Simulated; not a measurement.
# The crystal structure of Fe₂B

Fe₂B (space group I4/mcm, No. 140), with a = 4.993 Å and c = 4.175 Å. The picture shows the structure after relaxing cell and atoms with PBEsol.

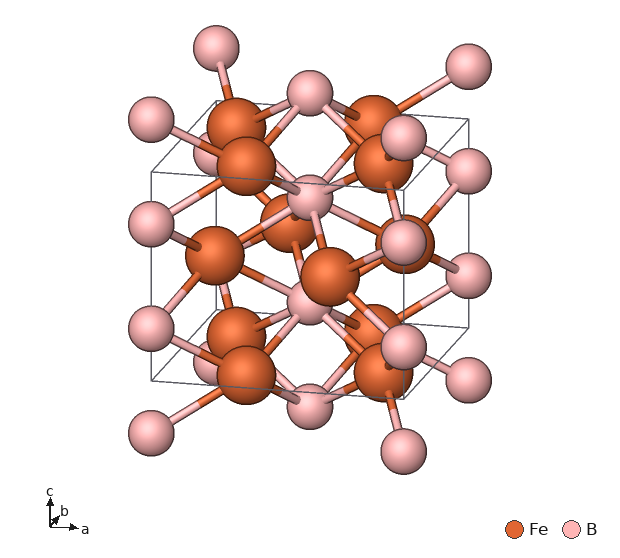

The frame is the conventional cell. Atoms beyond the cell are drawn where they complete the neighbours of those inside.

Around each Fe lie four B, 2.14 Å away. Each B is bound to eight Fe. The bonds link all atoms into one three-dimensional net.

The conventional cell holds 4 formula units in 104.1 Å³, which makes a density of 7.82 g/cm³.

Measured cost: 1.9 min on 4 threads of Intel Xeon Platinum 8559C (Emerald Rapids), shared host (cell relaxation, PBEsol, spin-polarised, Fe2B, 6 atoms, k-mesh 10×10×10, cutoff 1224.5 eV).
